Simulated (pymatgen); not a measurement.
# X-ray and neutron powder patterns of CoMo₂B₂

CoMo₂B₂ (space group Immm, No. 71); a = 3.155 Å, b = 4.543 Å and c = 7.080 Å (computed by DFT). Both patterns were computed from this one structure by kinematic theory, for Cu Kα₁ radiation (1.5406 Å) and neutrons of 1.594 Å (nuclear scattering alone). The axis Q = 4π sin θ/λ doesn’t depend on the wavelength, so lines of the same planes stand at the same place.

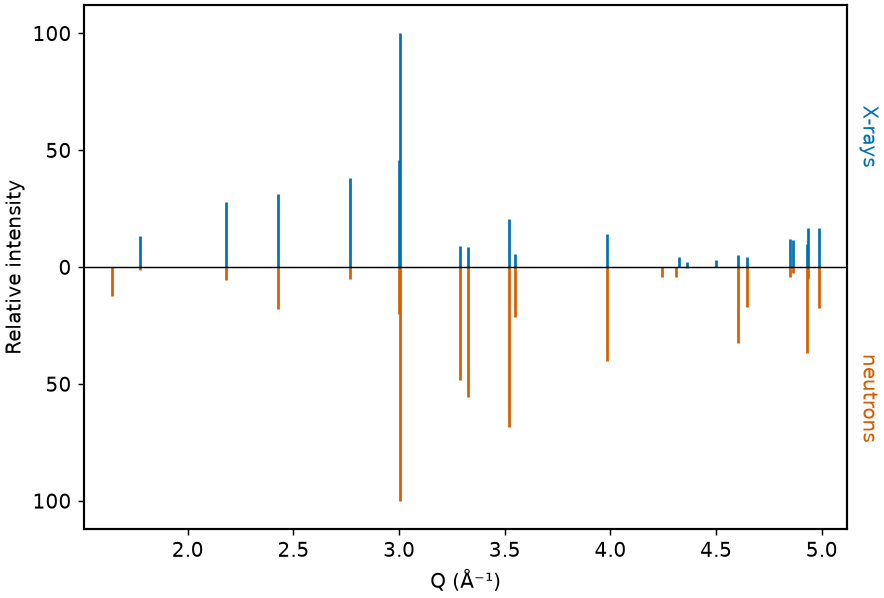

(112), at d = 2.091 Å, is the strongest line with both in the range shown. (121) goes from 21 % with X-rays to 68 % with neutrons. (020) goes from 38 % with X-rays to 5 % with neutrons. X-rays scatter from electrons, so Mo with 42 of them outweighs B with 5, and the atoms' scattering falls off towards high Q. Neutrons scatter from nuclei, without such a fall-off, and with scattering lengths that have nothing to do with the number of electrons: 6.7 fm for Mo, 2.5 fm for Co and 5.3 fm for B. Both patterns are scaled to their strongest line in the range shown, and some weak lines are left out. Whether CoMo₂B₂ takes this structure at room conditions isn't tested here.

What the underlying runs cost (pymatgen, CoB2Mo2), all on 1 thread of Arm Neoverse V1, shared host:

| run | wall time |
| --- | --- |
| X-ray powder pattern | 1.5 s |
| neutron powder pattern | 1.5 s |
